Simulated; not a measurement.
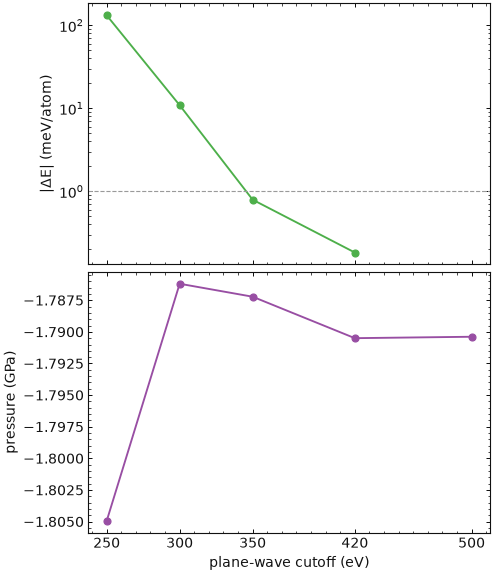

Scan of the plane-wave cutoff (density cutoff scaled with it).
The run: Sr2SeS (R-3m, 4 atoms in the cell), by DFT PBEsol, scalar-relativistic, plane waves, PAW; 9×9×9 k-mesh, Gaussian smearing of 0.02 eV.
ΔE is the free energy less its value at the largest setting, 500 eV.
Dashed lines or grey bands mark the tolerance: 1 meV/atom.
The pressure holds the program's Pulay correction for the finite basis; without it, low cutoffs would be much further off.

> From which setting is the free energy converged to 1 meV/atom?

The free energy is within 1 meV/atom of the largest setting's value from 350 eV on. It is off by 130 meV/atom at 250 eV and 11 meV/atom at 300 eV (always above it). The smaller bases give higher energies, which fall towards the limit as the basis grows.

> How does the pressure behave (tolerance 0.1 GPa)?

The pressure is within 0.1 GPa of the largest setting's value at every setting shown, 250 eV included. The largest deviation is 0.01 GPa.

Cost: 5 timed runs behind this (PBEsol single point; inputs of 4 atoms) needed 2.6 to 7.7 s of wall time each (median 4.4 s), on 2 threads (processor not recorded). The program was a development build.
